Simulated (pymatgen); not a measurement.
# GaFe₃N: X-ray and neutron lines compared

GaFe₃N, cubic, space group Pm3̄m (No. 221); a = 3.729 Å (computed by DFT). Both patterns were computed from this one structure by kinematic theory, for Cu Kα radiation (1.5418 Å) and neutrons of 1.1545 Å (nuclear scattering alone). The axis d doesn’t depend on the wavelength, so lines of the same planes stand at the same place.

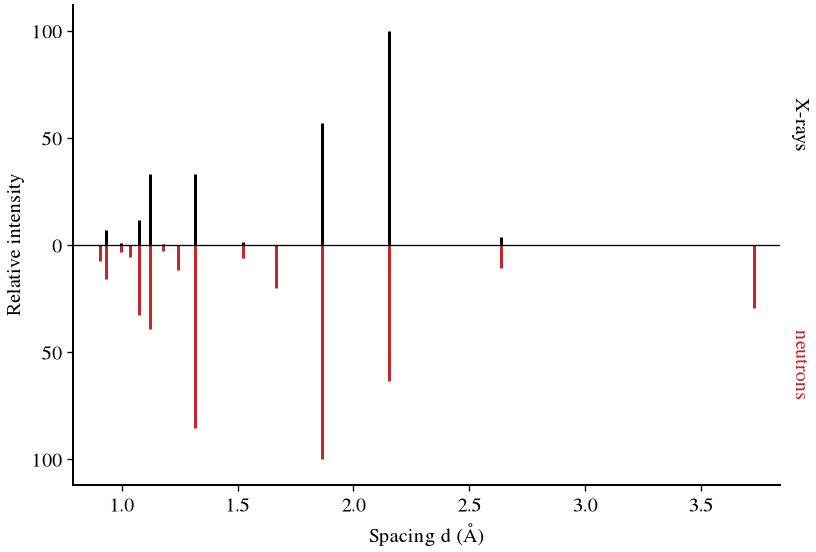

In the range that both cover, (111) (d = 2.153 Å) is the strongest line with X-rays and (200) (d = 1.864 Å) with neutrons. (220) goes from 33 % with X-rays to 86 % with neutrons. (111) goes from 100 % with X-rays to 64 % with neutrons. X-rays scatter from electrons, so Ga with 31 of them outweighs N with 7, and the atoms' scattering falls off towards small d. Neutrons scatter from nuclei, without such a fall-off, and with scattering lengths that have nothing to do with the number of electrons: 7.3 fm for Ga, 9.4 fm for Fe and 9.4 fm for N. The X-ray pattern was computed with the atoms at rest, the neutron pattern with B factors of 1.4 to 1.6 Å². Both patterns are scaled to their strongest line in the range shown; lines under about 0.5 % are missing. Whether GaFe₃N takes this structure at room conditions isn't tested here.

What the underlying runs cost (pymatgen, GaFe3N), all on 1 thread of Arm Neoverse V2, shared host:

| run | wall time |
| --- | --- |
| X-ray powder pattern | 1.2 s |
| neutron powder pattern | 1.2 s |
